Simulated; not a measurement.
## GaAs: what the settings do to the optical spectrum

Settings are changed, step by step, from a base run on GaAs.

Main program and level: unnamed code; DFT, PBE, plane-wave PAW, default files, scalar-relativistic, independent-particle optical response without local fields.

## 1. The structure

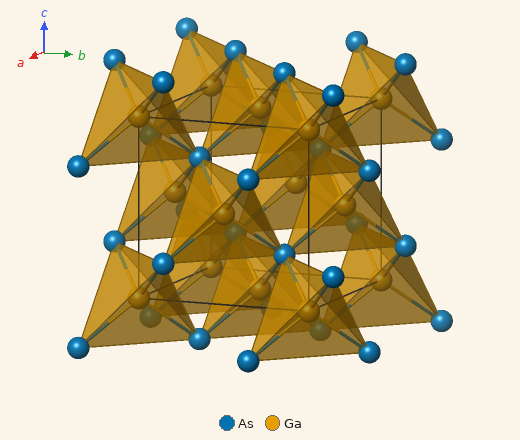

The starting structure, seen slightly off an axis (arsenic blue, gallium orange). This picture shows the conventional cell, with its axes. Some periodic images of atoms are drawn too.

As a file:

```cif
data_structure
_symmetry_space_group_name_H-M 'P 1'
_symmetry_Int_Tables_number 1
_cell_length_a 3.9978
_cell_length_b 3.9978
_cell_length_c 3.9978
_cell_angle_alpha 60.000
_cell_angle_beta 60.000
_cell_angle_gamma 60.000
_cell_volume 45.18
loop_
_atom_site_label
_atom_site_type_symbol
_atom_site_fract_x
_atom_site_fract_y
_atom_site_fract_z
_atom_site_occupancy
As1 As 0.75000 0.75000 0.75000 1
Ga2 Ga 0.00000 0.00000 0.00000 1
```

## 2. Spectrum

With the density converged, the vertical transitions are summed over the zone.

input.yaml

```yaml
crystal:
  lattice:
    - [0.0, 2.82685, 2.82685]
    - [2.82685, 0.0, 2.82685]
    - [2.82685, 2.82685, 0.0]
  atoms:
    - { symbol: As, position: [0.75, 0.75, 0.75] }
    - { symbol: Ga, position: [0.0, 0.0, 0.0] }
kpoints:
  mp_grid: { grid: [7, 7, 7] }
scf:
  occupations: { method: fixed }
hamiltonian:
  xc: pbe
  pseudopotentials: { kind: paw }
output:
  optics:
    e_range: [0, 14]
    de: 0.05
    sigma: 0.1
    nscf_kmesh: { grid: [8, 8, 8] }
    bands: { spectra_wanted_up_to: 14 }
```

Launch:

```sh
$ dft run input.yaml --threads 4 --pin off --max-ram 8192MiB --backend cpu --events-out ev --progress --plain --runs-dir out
```

Numbers of over 12 decimals in the logs are rounded to 6 here.

The log of the run:

```text
[...]
Crystal: 2 atoms, lattice volume = 45.179 Å³
Basis set: ecut = 420 eV, 893 PW (Γ)
Bands: 18, of which v1, the nominal top of the filled ones, is band 14 counted from 1 (13 counted from 0)
[...]
Space group: F-43m (ITA 216), of the structure as read, at distance tolerance 3.6e-5 Å
k-points: 20 of 343 (time reversal used)
[...]
preconditioner: auto → none  [insulator: Δε(μ)=0.507 eV  Ē_g=15.484 eV  n_scr=14 (ndim 8)  ℏωp=23.4 eV  f_vac=0.086  ε∞_Penn≈3.3]
[...]
SCF 1 converged in 8 iterations: F = -8639.828238 eV  dr2 = 8.41e-12
[...]
SCF converged after 8 iterations
Free energy (F): -8639.828238 eV
[...]
Fermi energy:    8.186365 eV
[...]
(head of the table of spectra)
# eps_inf(xx yy zz) = 14.189129 14.189129 14.189129
# eps_inf_bands = all
# eps_inf_summed_bands(xx yy zz) = 14.119607 14.119607 14.119607
# eps_inf_completed(xx yy zz) = 14.189129 14.189129 14.189129
# k_sum = mesh_cells
# eps2_relative_error = 0.0049
# eps_inf_relative_error = 0.0037
# f_sum_n_eff(xx yy zz) = 9.523075 9.523075 9.523075 of n_electrons = 28.000000
# f_sum_n_eff_momentum_only(xx yy zz) = 8.618165 8.618165 8.618165
# n_bands = 30
# n_bands_set_by = photon_energy
# valid_up_to_ev = 22.633265
# evaluated_top_ev = 63.150000
# all_electron_strengths = true
# band_completion = completed
# lanczos_steps = 7
# wanted_up_to_ev = 14.000000
# change_inside_cells = 0.0001 (estimated)
```

Run time: 6.5 s. Hardware: 4 threads of Arm Neoverse V1, shared host; peak memory 0.61 GiB.

Numbers from this step:

* electronic dielectric constant ε∞, mean over x, y and z (by symmetry where fewer were run): 14.19
* absorption onset, first axis (α over 10⁴ cm⁻¹, or the direct gap if that lies higher): 0.6994 eV
* main peak of Im epsilon, first axis: 4.241 eV
* photocurrent from vertical transitions in a film 500 nm thick on a perfect mirror (two passes), AM1.5G, no front reflection, all carriers collected: 58.74 mA/cm²
* least direct gap on the mesh: 0.5148 eV
* bands summed: 30
* spectra valid up to: 22.63 eV
* program's estimate of the k-sum error in Im epsilon: 0.49 %
* electrons in the f-sum: 9.523

The Im ε, any direction has structure finer than the step of the table below, so its rows give means over 0.5 eV, whole bins alone (the curve runs from 0 to 14 eV). Peaks (eV: height): 2.25: 17.1, 4.25: 38.5.

Table of Im ε, any direction by photon energy; means over each step:

| photon energy (eV) | Im ε, any direction |
| --- | --- |
| 0.5 | 0.451 |
| 1.0 | 1.59 |
| 1.5 | 2.37 |
| 2.0 | 8.12 |
| 2.5 | 14.8 |
| 3.0 | 11.3 |
| 3.5 | 11.8 |
| 4.0 | 25.0 |
| 4.5 | 22.1 |
| 5.0 | 11.7 |
| 5.5 | 10.1 |
| 6.0 | 8.31 |
| 6.5 | 5.44 |
| 7.0 | 3.88 |
| 7.5 | 2.91 |
| 8.0 | 2.35 |
| 8.5 | 2.32 |
| 9.0 | 1.92 |
| 9.5 | 1.47 |
| 10.0 | 1.21 |
| 10.5 | 1.04 |
| 11.0 | 0.872 |
| 11.5 | 0.678 |
| 12.0 | 0.554 |
| 12.5 | 0.480 |
| 13.0 | 0.445 |
| 13.5 | 0.409 |

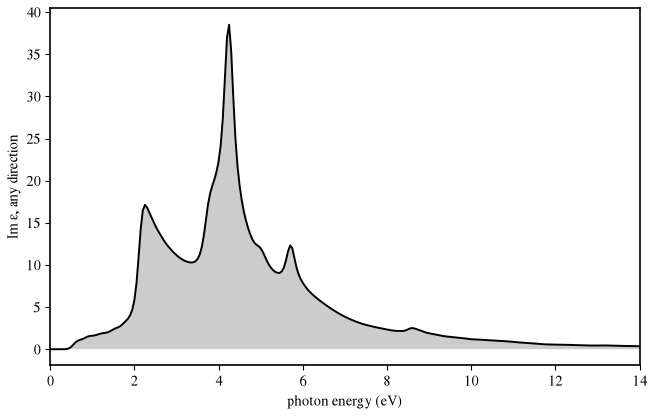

Im ε, any direction, plotted against photon energy.

## 3. Scissors of 0.4 eV

The gap is opened by hand; the transitions move up and the static response falls.

Changes to input.yaml since step 2:

```diff
@@ -20,2 +20,3 @@
     sigma: 0.1
+    scissors: 0.4
     nscf_kmesh: { grid: [8, 8, 8] }
```

The log of the run:

```text
[...]
Crystal: 2 atoms, lattice volume = 45.179 Å³
Basis set: ecut = 420 eV, 893 PW (Γ)
Bands: 18, of which v1, the nominal top of the filled ones, is band 14 counted from 1 (13 counted from 0)
[...]
k-points: 20 of 343 (time reversal used)
[...]
SCF 1 converged in 8 iterations: F = -8639.828238 eV  dr2 = 8.41e-12
[...]
SCF converged after 8 iterations
Free energy (F): -8639.828238 eV
[...]
Fermi energy:    8.186365 eV
[...]
(head of the table of spectra)
# eps_inf(xx yy zz) = 12.644183 12.644183 12.644183
# eps_inf_bands = all
# eps_inf_summed_bands(xx yy zz) = 12.573061 12.573061 12.573061
# eps_inf_completed(xx yy zz) = 12.644183 12.644183 12.644183
# k_sum = mesh_cells
# eps2_relative_error = 0.0049
# eps_inf_relative_error = 0.0037
# f_sum_n_eff(xx yy zz) = 9.420672 9.420672 9.420672 of n_electrons = 28.000000
# f_sum_n_eff_momentum_only(xx yy zz) = 8.568186 8.568186 8.568186
# n_bands = 29
# n_bands_set_by = photon_energy
# valid_up_to_ev = 22.364051
# evaluated_top_ev = 63.450000
# all_electron_strengths = true
# band_completion = completed
# lanczos_steps = 7
# wanted_up_to_ev = 14.000000
# change_inside_cells = 0.0001 (estimated)
```

Run time: 6.4 s. Hardware: 4 threads; peak memory 0.61 GiB.

Read-outs, printed or worked out from the files:

| Item | Value |
| --- | --- |
| electronic dielectric constant ε∞, mean over x, y and z (by symmetry where fewer were run) | 12.64 |
| absorption onset, first axis (α over 10⁴ cm⁻¹, or the direct gap if that lies higher) | 0.9884 eV |
| main peak of Im epsilon, first axis | 4.641 eV |
| photocurrent from vertical transitions in a film 500 nm thick on a perfect mirror (two passes), AM1.5G, no front reflection, all carriers collected | 47.65 mA/cm² |
| least direct gap on the mesh | 0.9148 eV |
| bands summed | 29 |
| spectra valid up to | 22.36 eV |
| electrons in the f-sum | 9.421 |

The Im ε has structure finer than the step of the table below, so its rows give means over 1 eV, whole bins alone (the curve runs from 0 to 14 eV). Peaks (eV: height): base run 2.2: 17.1, 4.2: 38.5; scissors of 0.4 eV 2.6: 17.1, 4.7: 38.5.

The runs together. Table of Im ε by photon energy; means over each step:

| photon energy (eV) | base run | scissors of 0.4 eV |
| --- | --- | --- |
| 1 | 1.52 | 0.750 |
| 2 | 8.73 | 3.28 |
| 3 | 11.6 | 13.7 |
| 4 | 22.9 | 14.9 |
| 5 | 12.2 | 20.5 |
| 6 | 8.37 | 9.72 |
| 7 | 3.96 | 5.16 |
| 8 | 2.41 | 2.82 |
| 9 | 1.96 | 2.20 |
| 10 | 1.23 | 1.43 |
| 11 | 0.870 | 1.01 |
| 12 | 0.560 | 0.655 |
| 13 | 0.442 | 0.475 |

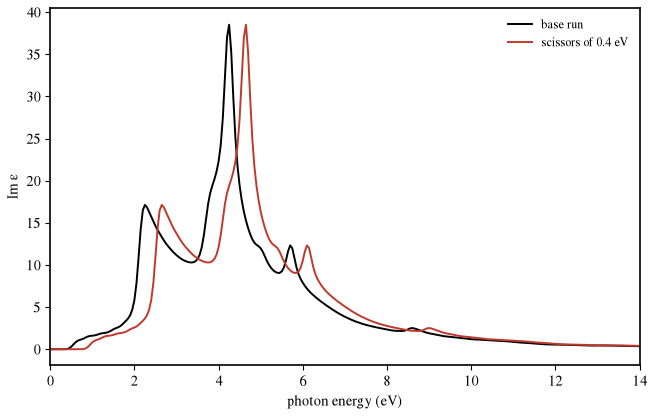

Im ε, plotted against photon energy.

ε∞ goes from 14.2 to 12.6, the least direct gap goes from 0.515 to 0.915 eV, the onset goes from 0.699 to 0.988 eV and the main peak goes from 4.24 to 4.64 eV, at about the same cost.

## 4. Scissors of 0.8 eV

Changes to input.yaml since step 3:

```diff
@@ -20,3 +20,3 @@
     sigma: 0.1
-    scissors: 0.4
+    scissors: 0.8
     nscf_kmesh: { grid: [8, 8, 8] }
```

The log of the run:

```text
[...]
Crystal: 2 atoms, lattice volume = 45.179 Å³
Basis set: ecut = 420 eV, 893 PW (Γ)
Bands: 18, of which v1, the nominal top of the filled ones, is band 14 counted from 1 (13 counted from 0)
[...]
k-points: 20 of 343 (time reversal used)
[...]
SCF 1 converged in 8 iterations: F = -8639.828238 eV  dr2 = 8.41e-12
[...]
SCF converged after 8 iterations
Free energy (F): -8639.828238 eV
[...]
Fermi energy:    8.186365 eV
[...]
(head of the table of spectra)
# eps_inf(xx yy zz) = 11.495035 11.495035 11.495035
# eps_inf_bands = all
# eps_inf_summed_bands(xx yy zz) = 11.424325 11.424325 11.424325
# eps_inf_completed(xx yy zz) = 11.495035 11.495035 11.495035
# k_sum = mesh_cells
# eps2_relative_error = 0.0049
# eps_inf_relative_error = 0.0037
# f_sum_n_eff(xx yy zz) = 9.420672 9.420672 9.420672 of n_electrons = 28.000000
# f_sum_n_eff_momentum_only(xx yy zz) = 8.568186 8.568186 8.568186
# n_bands = 29
# n_bands_set_by = photon_energy
# valid_up_to_ev = 22.764051
# evaluated_top_ev = 63.850000
# all_electron_strengths = true
# band_completion = completed
# lanczos_steps = 7
# wanted_up_to_ev = 14.000000
# change_inside_cells = 0.0001 (estimated)
```

It took 6.5 s on 4 threads; peak memory 0.61 GiB.

Read-outs, printed or worked out from the files:

* electronic dielectric constant ε∞, mean over x, y and z (by symmetry where fewer were run): 11.50
* absorption onset, first axis (α over 10⁴ cm⁻¹, or the direct gap if that lies higher): 1.348 eV
* main peak of Im epsilon, first axis: 5.041 eV
* photocurrent from vertical transitions in a film 500 nm thick on a perfect mirror (two passes), AM1.5G, no front reflection, all carriers collected: 33.54 mA/cm²
* least direct gap on the mesh: 1.315 eV
* spectra valid up to: 22.76 eV

The Im ε has structure finer than the step of the table below, so its rows give means over 1 eV, whole bins alone (the curve runs from 0 to 14 eV). Peaks (eV: height): base run 2.2: 17.1, 4.2: 38.5; scissors of 0.8 eV 3.0: 17.1, 5.0: 38.5.

The runs together. The Im ε by photon energy; means over each step:

| photon energy (eV) | base run | scissors of 0.8 eV |
| --- | --- | --- |
| 1 | 1.52 | 0.168 |
| 2 | 8.73 | 1.89 |
| 3 | 11.6 | 11.0 |
| 4 | 22.9 | 11.4 |
| 5 | 12.2 | 23.7 |
| 6 | 8.37 | 11.0 |
| 7 | 3.96 | 7.25 |
| 8 | 2.41 | 3.50 |
| 9 | 1.96 | 2.35 |
| 10 | 1.23 | 1.75 |
| 11 | 0.870 | 1.15 |
| 12 | 0.560 | 0.794 |
| 13 | 0.442 | 0.524 |

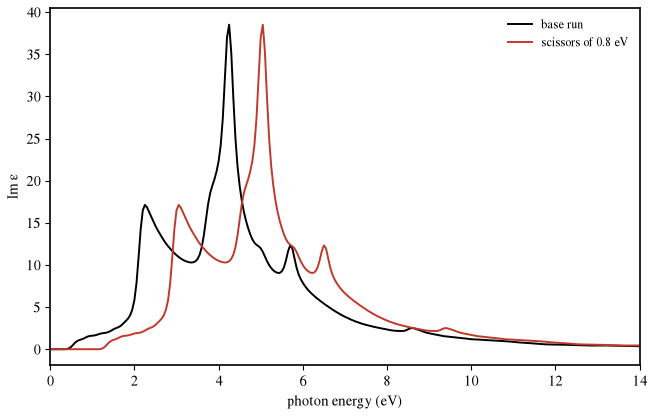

Im ε against photon energy.

ε∞ goes from 14.2 to 11.5, the least direct gap goes from 0.515 to 1.31 eV, the onset goes from 0.699 to 1.35 eV and the main peak goes from 4.24 to 5.04 eV, at about the same cost.

## 5. Scissors of 1.2 eV

Changes to input.yaml since step 4:

```diff
@@ -20,3 +20,3 @@
     sigma: 0.1
-    scissors: 0.8
+    scissors: 1.2
     nscf_kmesh: { grid: [8, 8, 8] }
```

The log of the run:

```text
[...]
Crystal: 2 atoms, lattice volume = 45.179 Å³
Basis set: ecut = 420 eV, 893 PW (Γ)
Bands: 18, of which v1, the nominal top of the filled ones, is band 14 counted from 1 (13 counted from 0)
[...]
k-points: 20 of 343 (time reversal used)
[...]
SCF 1 converged in 8 iterations: F = -8639.828238 eV  dr2 = 8.41e-12
[...]
SCF converged after 8 iterations
Free energy (F): -8639.828238 eV
[...]
Fermi energy:    8.186365 eV
[...]
(head of the table of spectra)
# eps_inf(xx yy zz) = 10.584582 10.584582 10.584582
# eps_inf_bands = all
# eps_inf_summed_bands(xx yy zz) = 10.512102 10.512102 10.512102
# eps_inf_completed(xx yy zz) = 10.584582 10.584582 10.584582
# k_sum = mesh_cells
# eps2_relative_error = 0.0049
# eps_inf_relative_error = 0.0038
# f_sum_n_eff(xx yy zz) = 9.316604 9.316604 9.316604 of n_electrons = 28.000000
# f_sum_n_eff_momentum_only(xx yy zz) = 8.517576 8.517576 8.517576
# n_bands = 28
# n_bands_set_by = photon_energy
# valid_up_to_ev = 20.868094
# evaluated_top_ev = 62.600000
# all_electron_strengths = true
# band_completion = completed
# lanczos_steps = 7
# wanted_up_to_ev = 14.000000
# change_inside_cells = 0.0001 (estimated)
```

It took 6.3 s on 4 threads; peak memory 0.6 GiB.

This step gave:

| Property | Result |
| --- | --- |
| electronic dielectric constant ε∞, mean over x, y and z (by symmetry where fewer were run) | 10.58 |
| absorption onset, first axis (α over 10⁴ cm⁻¹, or the direct gap if that lies higher) | 1.723 eV |
| main peak of Im epsilon, first axis | 5.441 eV |
| photocurrent from vertical transitions in a film 500 nm thick on a perfect mirror (two passes), AM1.5G, no front reflection, all carriers collected | 21.06 mA/cm² |
| least direct gap on the mesh | 1.715 eV |
| bands summed | 28 |
| spectra valid up to | 20.87 eV |
| electrons in the f-sum | 9.317 |

The Im ε has structure finer than the step of the table below, so its rows give means over 0.5 eV, whole bins alone (the curve runs from 0 to 14 eV). Peaks (eV: height): base run 2.25: 17.1, 4.25: 38.5; scissors of 1.2 eV 3.45: 17.1, 5.45: 38.5.

The runs together. Im ε against photon energy; means over each step:

| photon energy (eV) | base run | scissors of 1.2 eV |
| --- | --- | --- |
| 0.5 | 0.451 | 0 |
| 1.0 | 1.59 | 0 |
| 1.5 | 2.37 | 0.0723 |
| 2.0 | 8.12 | 1.26 |
| 2.5 | 14.8 | 1.99 |
| 3.0 | 11.3 | 3.80 |
| 3.5 | 11.8 | 14.8 |
| 4.0 | 25.0 | 12.3 |
| 4.5 | 22.1 | 10.5 |
| 5.0 | 11.7 | 17.7 |
| 5.5 | 10.1 | 28.7 |
| 6.0 | 8.31 | 13.7 |
| 6.5 | 5.44 | 9.76 |
| 7.0 | 3.88 | 10.1 |
| 7.5 | 2.91 | 6.25 |
| 8.0 | 2.35 | 4.44 |
| 8.5 | 2.32 | 3.23 |
| 9.0 | 1.92 | 2.55 |
| 9.5 | 1.47 | 2.23 |
| 10.0 | 1.21 | 2.20 |
| 10.5 | 1.04 | 1.61 |
| 11.0 | 0.872 | 1.31 |
| 11.5 | 0.678 | 1.10 |
| 12.0 | 0.554 | 0.949 |
| 12.5 | 0.480 | 0.753 |
| 13.0 | 0.445 | 0.585 |
| 13.5 | 0.409 | 0.515 |

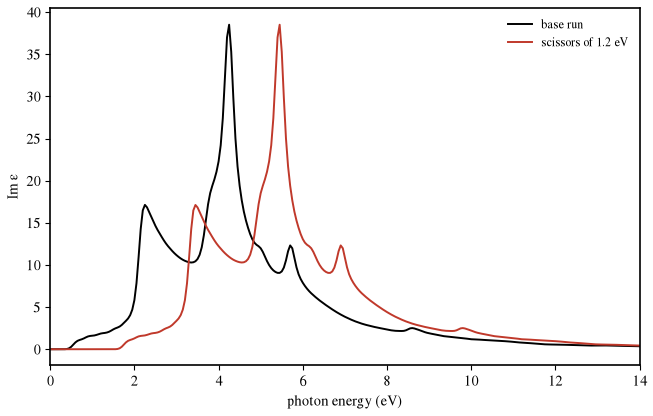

Im ε, plotted against photon energy.

ε∞ goes from 14.2 to 10.6, the least direct gap goes from 0.515 to 1.71 eV, the onset goes from 0.699 to 1.72 eV and the main peak goes from 4.24 to 5.44 eV, at about the same cost.

## 6. Scissors of 1.6 eV

A scissors shift moves all empty bands up rigidly, as a cheap stand-in for the quasiparticle correction.

Changes to input.yaml since step 5:

```diff
@@ -20,3 +20,3 @@
     sigma: 0.1
-    scissors: 1.2
+    scissors: 1.6
     nscf_kmesh: { grid: [8, 8, 8] }
```

The log of the run:

```text
[...]
Crystal: 2 atoms, lattice volume = 45.179 Å³
Basis set: ecut = 420 eV, 893 PW (Γ)
Bands: 18, of which v1, the nominal top of the filled ones, is band 14 counted from 1 (13 counted from 0)
[...]
k-points: 20 of 343 (time reversal used)
[...]
SCF 1 converged in 8 iterations: F = -8639.828238 eV  dr2 = 8.41e-12
[...]
SCF converged after 8 iterations
Free energy (F): -8639.828238 eV
[...]
Fermi energy:    8.186365 eV
[...]
(head of the table of spectra)
# eps_inf(xx yy zz) = 9.837388 9.837388 9.837388
# eps_inf_bands = all
# eps_inf_summed_bands(xx yy zz) = 9.765276 9.765276 9.765276
# eps_inf_completed(xx yy zz) = 9.837388 9.837388 9.837388
# k_sum = mesh_cells
# eps2_relative_error = 0.0049
# eps_inf_relative_error = 0.0039
# f_sum_n_eff(xx yy zz) = 9.316604 9.316604 9.316604 of n_electrons = 28.000000
# f_sum_n_eff_momentum_only(xx yy zz) = 8.517576 8.517576 8.517576
# n_bands = 28
# n_bands_set_by = photon_energy
# valid_up_to_ev = 21.268094
# evaluated_top_ev = 63.000000
# all_electron_strengths = true
# band_completion = completed
# lanczos_steps = 6
# wanted_up_to_ev = 14.000000
# change_inside_cells = 0.0001 (estimated)
```

It took 6.2 s on 4 threads; peak memory 0.6 GiB; 22 s of CPU time.

Read-outs, printed or worked out from the files:

- electronic dielectric constant ε∞, mean over x, y and z (by symmetry where fewer were run): 9.837
- absorption onset, first axis (α over 10⁴ cm⁻¹, or the direct gap if that lies higher): 2.115 eV
- main peak of Im epsilon, first axis: 5.841 eV
- photocurrent from vertical transitions in a film 500 nm thick on a perfect mirror (two passes), AM1.5G, no front reflection, all carriers collected: 11.79 mA/cm²
- least direct gap on the mesh: 2.115 eV
- spectra valid up to: 21.27 eV

The Im ε has structure finer than the step of the table below, so its rows give means over 0.5 eV, whole bins alone (the curve runs from 0 to 14 eV). Peaks (eV: height): base run 2.25: 17.1, 4.25: 38.5; scissors of 1.6 eV 3.85: 17.1, 5.85: 38.5.

The runs together. Table of Im ε by photon energy; means over each step:

| photon energy (eV) | base run | scissors of 1.6 eV |
| --- | --- | --- |
| 0.5 | 0.451 | 0 |
| 1.0 | 1.59 | 0 |
| 1.5 | 2.37 | 0 |
| 2.0 | 8.12 | 0.231 |
| 2.5 | 14.8 | 1.44 |
| 3.0 | 11.3 | 2.17 |
| 3.5 | 11.8 | 5.48 |
| 4.0 | 25.0 | 15.4 |
| 4.5 | 22.1 | 11.8 |
| 5.0 | 11.7 | 10.8 |
| 5.5 | 10.1 | 20.9 |
| 6.0 | 8.31 | 26.4 |
| 6.5 | 5.44 | 12.6 |
| 7.0 | 3.88 | 9.68 |
| 7.5 | 2.91 | 9.40 |
| 8.0 | 2.35 | 5.82 |
| 8.5 | 2.32 | 4.15 |
| 9.0 | 1.92 | 3.06 |
| 9.5 | 1.47 | 2.44 |
| 10.0 | 1.21 | 2.28 |
| 10.5 | 1.04 | 2.06 |
| 11.0 | 0.872 | 1.54 |
| 11.5 | 0.678 | 1.26 |
| 12.0 | 0.554 | 1.07 |
| 12.5 | 0.480 | 0.911 |
| 13.0 | 0.445 | 0.716 |
| 13.5 | 0.409 | 0.567 |

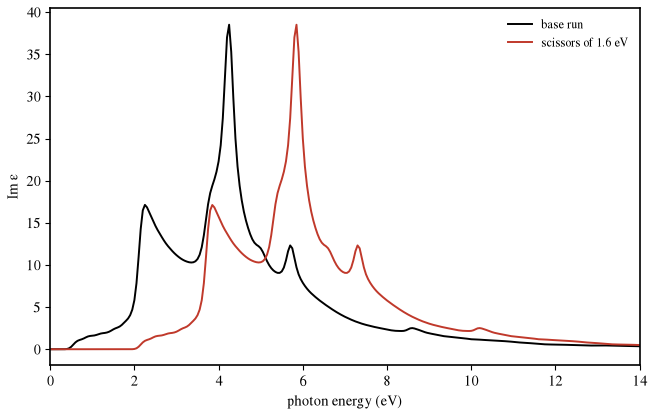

Im ε against photon energy.

ε∞ goes from 14.2 to 9.84, the least direct gap goes from 0.515 to 2.11 eV, the onset goes from 0.699 to 2.11 eV and the main peak goes from 4.24 to 5.84 eV, at about the same cost.

(Continued in part 2 of 2.)

[Logs are printed without paths, hosts, clocks, repeated set-up lines and the standing remarks that a program may print on its own settings, such as how far it seeks lower states.]

[Hosts, paths, dates, database ids (printed as entryN), source tags and the programs' standing remarks are cut or masked in the printed files.]
